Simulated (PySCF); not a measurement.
**CH4N (SMILES C[NH]) at UB3LYP/STO-3G**

What is the vertical ionisation energy of CH4N at UB3LYP/STO-3G? The job is set up through a Python script.

Program for the calculation: PySCF 2.14.0.

4 further runs of the same task are left out: 4 set aside as unsound or not needed.

## (1) The structure to begin with

CH4N: 6 atoms, total charge 0, spin state doublet. As SMILES, `C[NH]`. The shape is that of a PBE0-D4/def2-TZVP optimisation.

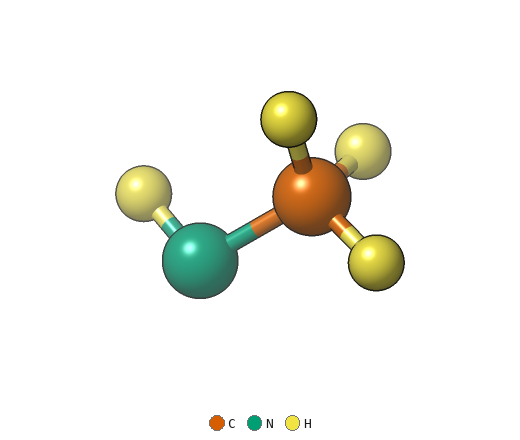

Viewed from a chosen angle; carbon orange, nitrogen teal, hydrogen yellow.

## (2) The energy at UB3LYP/STO-3G

Input file calc.py:

```python
# C[NH]
from pyscf import gto, dft

mol = gto.M(
    atom='''
C     -0.068100    -0.273300    -0.237300
N     -0.284200     0.423100     0.992400
H     -0.267300     0.373500    -1.106000
H     -0.712900    -1.151300    -0.303700
H      0.978900    -0.597100    -0.342200
H      0.353600     1.225100     0.996700
''',
    max_memory=1860,
    basis='sto-3g',
    verbose=4,
    spin=1,
)

mf = dft.UKS(mol, xc='b3lyp')
mf.conv_tol = 1e-10
mf.grids.level = 5
mf.kernel()
if not mf.converged:
    mf = mf.newton().run(mf.mo_coeff, mf.mo_occ)

etot = mf.e_tot
print('E(%s) = %.9f' % ('B3LYP', etot))
```

Run with:

```sh
$ OMP_NUM_THREADS=1 python calc.py
```

Log:

```text
PySCF version 2.14.0

[INPUT] num. atoms = 6
[INPUT] num. electrons = 17
[INPUT] charge = 0
[INPUT] spin (= nelec alpha-beta = 2S) = 1
[INPUT] symmetry False subgroup None
[INPUT] Mole.unit = angstrom
[INPUT] Symbol           X                Y                Z      unit          X                Y                Z       unit  Magmom
[INPUT]  1 C     -0.068100000000  -0.273300000000  -0.237300000000 AA   -0.128690349083  -0.516462149844  -0.448432009359 Bohr   0.0
[INPUT]  2 N     -0.284200000000   0.423100000000   0.992400000000 AA   -0.537060164601   0.799543123303   1.875364206018 Bohr   0.0
[INPUT]  3 H     -0.267300000000   0.373500000000  -1.106000000000 AA   -0.505123793096   0.705812707525  -2.090037093769 Bohr   0.0
[INPUT]  4 H     -0.712900000000  -1.151300000000  -0.303700000000 AA   -1.347185754202  -2.175641687212  -0.573909824030 Bohr   0.0
[INPUT]  5 H      0.978900000000  -0.597100000000  -0.342200000000 AA    1.849852903337  -1.128355468978  -0.646664279826 Bohr   0.0
[INPUT]  6 H      0.353600000000   1.225100000000   0.996700000000 AA    0.668207157646   2.315103475205   1.883490028354 Bohr   0.0

nuclear repulsion = 36.2693616011333
number of shells = 10
number of NR pGTOs = 42
number of NR cGTOs = 14
basis = sto-3g
ecp = {}

******** <class 'pyscf.dft.uks.UKS'> ********
method = UKS
initial guess = minao
damping factor = 0
level_shift factor = 0
DIIS = <class 'pyscf.scf.diis.CDIIS'>
diis_start_cycle = 1
diis_space = 8
diis_damp = 0
SCF conv_tol = 1e-10
SCF conv_tol_grad = None
SCF max_cycles = 50
direct_scf = True
direct_scf_tol = 1e-13
number electrons alpha = 9  beta = 8
XC library pyscf.dft.libxc version 7.0.0
    S. Lehtola, C. Steigemann, M. J.T. Oliveira, and M. A.L. Marques.,  SoftwareX 7, 1–5 (2018)
XC functionals = b3lyp
    P. J. Stephens, F. J. Devlin, C. F. Chabalowski, and M. J. Frisch.,  J. Phys. Chem. 98, 11623 (1994)
radial grids:
    Treutler-Ahlrichs [JCP 102, 346 (1995); DOI:10.1063/1.469408] (M4) radial grids

becke partition: Becke, JCP 88, 2547 (1988); DOI:10.1063/1.454033
pruning grids: <function nwchem_prune>
grids dens level: 5
symmetrized grids: False
atomic radii adjust function: <function treutler_atomic_radii_adjust>
small_rho_cutoff = 0
Set gradient conv threshold to 1e-05
tot grids = 179256
init E= -93.9671161963537
[... the frontier-level lines of each cycle are left out ...]

cycle= 1 E= -93.9522036610093  delta_E= 0.0149  |g|= 0.17  |ddm|= 2.03
cycle= 2 E= -93.966893223549  delta_E= -0.0147  |g|= 0.128  |ddm|= 0.445
cycle= 3 E= -93.9781882354538  delta_E= -0.0113  |g|= 0.0109  |ddm|= 0.195
cycle= 4 E= -93.9782803692374  delta_E= -9.21e-05  |g|= 0.00682  |ddm|= 0.0256
cycle= 5 E= -93.9783125417839  delta_E= -3.22e-05  |g|= 0.000932  |ddm|= 0.0102
cycle= 6 E= -93.9783137760428  delta_E= -1.23e-06  |g|= 0.000178  |ddm|= 0.00261
cycle= 7 E= -93.9783138382156  delta_E= -6.22e-08  |g|= 2.64e-05  |ddm|= 0.000717
cycle= 8 E= -93.9783138395557  delta_E= -1.34e-09  |g|= 6.01e-06  |ddm|= 0.000104
cycle= 9 E= -93.9783138396223  delta_E= -6.66e-11  |g|= 1e-06  |ddm|= 2.2e-05
Extra cycle  E= -93.9783138396237  delta_E= -1.45e-12  |g|= 4.53e-07  |ddm|= 2.59e-06
converged SCF energy = -93.9783138396237  <S^2> = 0.75240359  2S+1 = 2.0024021
E(B3LYP) = -93.978313840
```

Run time: 3.3 s. Hardware: 1 thread of Arm Neoverse V2, shared host; peak memory 0.18 GiB.

## (3) The singlet cation, same level

Input file job.py:

```python
from pyscf import gto, dft

mol = gto.M(
    atom='''
C   -0.068100  -0.273300  -0.237300
N   -0.284200   0.423100   0.992400
H   -0.267300   0.373500  -1.106000
H   -0.712900  -1.151300  -0.303700
H    0.978900  -0.597100  -0.342200
H    0.353600   1.225100   0.996700
''',
    spin=0,
    charge=1,
    max_memory=1860,
    verbose=4,
    basis='sto-3g',
)

mf = dft.RKS(mol)
mf.xc = 'b3lyp'
mf.conv_tol = 1e-10
mf.grids.level = 5
mf.kernel()
if not mf.converged:
    mf = mf.newton().run(mf.mo_coeff, mf.mo_occ)

etot = mf.e_tot
print('E(%s) = %.9f' % ('B3LYP', etot))
```

Run with:

```sh
$ OMP_NUM_THREADS=1 python job.py
```

Log:

```text
PySCF version 2.14.0

[INPUT] num. atoms = 6
[INPUT] num. electrons = 16
[INPUT] charge = 1
[INPUT] spin (= nelec alpha-beta = 2S) = 0
[INPUT] symmetry False subgroup None
[INPUT] Mole.unit = angstrom
[INPUT] Symbol           X                Y                Z      unit          X                Y                Z       unit  Magmom
[INPUT]  1 C     -0.068100000000  -0.273300000000  -0.237300000000 AA   -0.128690349083  -0.516462149844  -0.448432009359 Bohr   0.0
[INPUT]  2 N     -0.284200000000   0.423100000000   0.992400000000 AA   -0.537060164601   0.799543123303   1.875364206018 Bohr   0.0
[INPUT]  3 H     -0.267300000000   0.373500000000  -1.106000000000 AA   -0.505123793096   0.705812707525  -2.090037093769 Bohr   0.0
[INPUT]  4 H     -0.712900000000  -1.151300000000  -0.303700000000 AA   -1.347185754202  -2.175641687212  -0.573909824030 Bohr   0.0
[INPUT]  5 H      0.978900000000  -0.597100000000  -0.342200000000 AA    1.849852903337  -1.128355468978  -0.646664279826 Bohr   0.0
[INPUT]  6 H      0.353600000000   1.225100000000   0.996700000000 AA    0.668207157646   2.315103475205   1.883490028354 Bohr   0.0

nuclear repulsion = 36.2693616011333
number of shells = 10
number of NR pGTOs = 42
number of NR cGTOs = 14
basis = sto-3g
ecp = {}

******** <class 'pyscf.dft.rks.RKS'> ********
method = RKS
initial guess = minao
damping factor = 0
level_shift factor = 0
DIIS = <class 'pyscf.scf.diis.CDIIS'>
diis_start_cycle = 1
diis_space = 8
diis_damp = 0
SCF conv_tol = 1e-10
SCF conv_tol_grad = None
SCF max_cycles = 50
direct_scf = True
direct_scf_tol = 1e-13
XC library pyscf.dft.libxc version 7.0.0
    S. Lehtola, C. Steigemann, M. J.T. Oliveira, and M. A.L. Marques.,  SoftwareX 7, 1–5 (2018)
XC functionals = b3lyp
    P. J. Stephens, F. J. Devlin, C. F. Chabalowski, and M. J. Frisch.,  J. Phys. Chem. 98, 11623 (1994)
radial grids:
    Treutler-Ahlrichs [JCP 102, 346 (1995); DOI:10.1063/1.469408] (M4) radial grids

becke partition: Becke, JCP 88, 2547 (1988); DOI:10.1063/1.454033
pruning grids: <function nwchem_prune>
grids dens level: 5
symmetrized grids: False
atomic radii adjust function: <function treutler_atomic_radii_adjust>
small_rho_cutoff = 0
Set gradient conv threshold to 1e-05
Initial guess from minao.
tot grids = 179256
init E= -93.9671161963537
  HOMO = -0.26737057151866  LUMO = -0.175108269916165  gap/eV = 2.51059
cycle= 1 E= -93.6166884234369  delta_E= 0.35  |g|= 0.228  |ddm|= 2.82
  HOMO = -0.637260788650965  LUMO = -0.541414937179537  gap/eV = 2.60810
cycle= 2 E= -93.6074679574231  delta_E= 0.00922  |g|= 0.271  |ddm|= 0.636
  HOMO = -0.592778004396316  LUMO = -0.479728315314321  gap/eV = 3.07624
cycle= 3 E= -93.6341475179329  delta_E= -0.0267  |g|= 0.0784  |ddm|= 0.414
  HOMO = -0.595308462140176  LUMO = -0.480637592604064  gap/eV = 3.12035
cycle= 4 E= -93.6361380909895  delta_E= -0.00199  |g|= 0.0103  |ddm|= 0.0923
  HOMO = -0.598302945164271  LUMO = -0.482643439610318  gap/eV = 3.14726
cycle= 5 E= -93.6361795215181  delta_E= -4.14e-05  |g|= 0.00106  |ddm|= 0.0159
  HOMO = -0.59827028751135  LUMO = -0.482656834561658  gap/eV = 3.14600
cycle= 6 E= -93.6361799323952  delta_E= -4.11e-07  |g|= 0.00014  |ddm|= 0.00182
  HOMO = -0.598283441413338  LUMO = -0.482667388094271  gap/eV = 3.14607
cycle= 7 E= -93.6361799394312  delta_E= -7.04e-09  |g|= 2.66e-05  |ddm|= 0.000213
  HOMO = -0.598286705176168  LUMO = -0.482670834601196  gap/eV = 3.14607
cycle= 8 E= -93.6361799397098  delta_E= -2.79e-10  |g|= 9.84e-07  |ddm|= 3.97e-05
  HOMO = -0.598286831595233  LUMO = -0.482670956881315  gap/eV = 3.14607
cycle= 9 E= -93.6361799397105  delta_E= -6.54e-13  |g|= 3.16e-07  |ddm|= 3.31e-06
  HOMO = -0.598286782129797  LUMO = -0.482670894395985  gap/eV = 3.14607
Extra cycle  E= -93.6361799397104  delta_E= 8.53e-14  |g|= 2.99e-07  |ddm|= 8.58e-07
converged SCF energy = -93.6361799397104
E(B3LYP) = -93.636179940
```

It took 2.2 s on 1 thread of Arm Neoverse V2, shared host; peak memory 0.18 GiB.

## (4) Results

Level: UB3LYP/STO-3G.

| quantity | value |
| --- | --- |
| doublet CH4N: total energy | -93.97831 Eh |
| doublet CH4N: dipole moment | 1.81 D |
| doublet CH4N: HOMO energy (highest over α and β) | -4.51 eV |
| doublet CH4N: LUMO energy (lowest over α and β) | 0.90 eV |
| doublet CH4N: ⟨S²⟩ | 0.752 |
| singlet cation: total energy | -93.63618 Eh |
| singlet cation: HOMO energy | -16.28 eV |
| singlet cation: LUMO energy | -13.13 eV |
| singlet cation: HOMO–LUMO gap | 3.15 eV |
| vertical ionisation energy (to the singlet cation) | 9.310 eV |

In words: The vertical ionisation energy comes to 9.31 eV (215 kcal/mol). Only the singlet of the ionised species was computed; a triplet could lie lower. In a minimal basis such a difference can be off by several eV, whatever the method.
